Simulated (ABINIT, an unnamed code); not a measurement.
Two runs on MoS2 (P6_3/mmc).

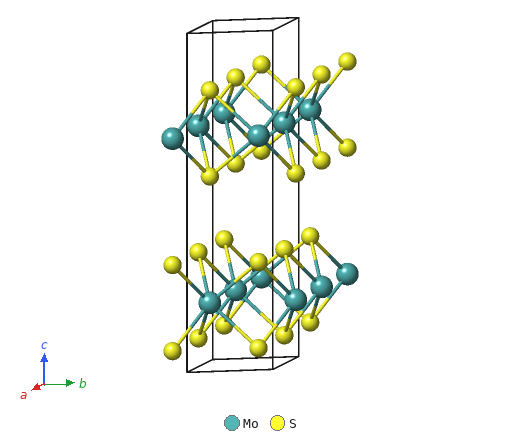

The structure (molybdenum teal, sulfur yellow). 3×2×1 cells are drawn.

The database entry behind the starting cell differs from later determinations by our own check (about 0.3 % long), so it need not match the best structure at ambient conditions.

The structure is hexagonal, space group P6_3/mmc (No. 194). The conventional cell has a = 3.169 Å, b = 3.169 Å, c = 12.324 Å, α = 90.00°, β = 90.00°, γ = 120.00°. Mo has 6 S at 2.41 Å nearest. S has 3 Mo at 2.41 Å nearest. Farther neighbours and most contacts between anions are not listed.

```
Mo S
1.0
     3.16900    0.00000    0.00000
    -1.58450    2.74443    0.00000
     0.00000    0.00000   12.32400
Mo S
2 4
Direct
  0.33333 0.66667 0.25000
  0.66667 0.33333 0.75000
  0.33333 0.66667 0.62300
  0.66667 0.33333 0.12300
  0.33333 0.66667 0.87700
  0.66667 0.33333 0.37700
```

The cell and positions come from the Crystallography Open Database and are kept as given unless a step says otherwise.

The first (ABINIT, G0W0 on PBEsol, norm-conserving files, 3×3×1 mesh, 97 bands, screening to 114.3 eV, Godby-Needs plasmon pole) moved the gap on the mesh from 1.04 eV to 1.75 eV.

**Question.** What gap does the second give (ABINIT, G0W0 on PBEsol, norm-conserving files, 3×3×1 mesh, 200 bands, screening to 176.9 eV, Godby-Needs plasmon pole)?

1.73 eV, that is −0.02 eV from the first. More bands and a higher cutoff deepen the correlation part, unequally for the two edges.

In the G0W0 run levels were corrected at 2 k points alone, so a gap called «on the mesh» is the least over those, and an edge elsewhere would be missed.

A denser mesh or path gives a starting gap of 0.85 eV: the GW mesh misses a band edge, so its gaps are not the fundamental one.

Measured cost of this study's runs, whether or not they are used above (ABINIT, PBEsol, MoS2, 6 atoms, cutoff 36 Ha), all on 4 MPI ranks of Arm Neoverse V2, shared host:

| run | k-mesh | bands | screening cutoff | frequencies | wall time |
| --- | --- | --- | --- | --- | --- |
| SCF | 6×6×2 | – | – | – | 44 s |
| states at fixed density | 3×3×1 | 220 | – | – | 74 s |
| screening | 3×3×1 | 97 | 4.2 Ha | plasmon pole | 18 s |
| G0W0 self-energy | 3×3×1 | 97 | 4.2 Ha | plasmon pole | 7.2 s |
| screening | 3×3×1 | 200 | 6.5 Ha | plasmon pole | 43 s |
| G0W0 self-energy | 3×3×1 | 200 | 6.5 Ha | plasmon pole | 23 s |

Each time is that of one step. Some steps read the files of earlier runs, which need not all be listed here.

[Paths, hosts, dates, memory and timing lines, banners, echoed tables and standing remarks are left out of the program output.]

[Logs are printed without paths, hosts, clocks, repeated set-up lines and the standing remarks that a program may print on its own settings, such as how far it seeks lower states.]

[Runs of the session that timed out or met a known fault of the program may be left out.]

[Hosts, paths, dates, database ids (printed as entryN), source tags and the programs' standing remarks are cut or masked in the printed files.]

[G0W0 gaps are taken among the corrected bands and points alone; a level outside them can change the order at an edge.]

[Where the unnamed code stands beside ABINIT at settings called matched, ABINIT's density can come from a denser mesh and the files from another edition; pairs whose starting gaps differed by over 0.03 eV were left out, so agreement reads better than it is.]
